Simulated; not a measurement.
# Complex band structure of AgI

AgI, tetragonal, space group I4̄m2 (No. 119), a = 4.789 Å and c = 6.390 Å. The states were computed for this cell by PBE. Shown are waves along the normal of the (001) plane, without any component across it: on the right those that travel, on the left how fast the others decay. Energies count from the highest filled level.

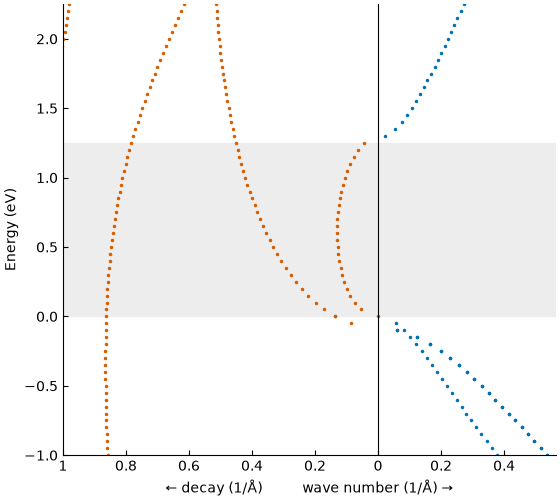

In the shaded range no wave travels along this direction; there every state dies off. The slowest one falls off by a factor e over 7.7 Å where it decays the fastest, 0.6 eV above the lower edge of that range. The chance to tunnel goes with the square of the amplitude: a layer 1.5 nm thick passes of the order of exp(−2 × 0.13 × 15) = 0.02 of the waves at that energy. PBE makes the gap too small as a rule, and with it the decay. Whether AgI takes this structure at room conditions isn't tested here.

Run time: 42 s on 2 threads of Arm Neoverse N1, shared host (SCF and transmission, PBE, AgI, 2 atoms, k-mesh 7×7×7, cutoff 420 eV).
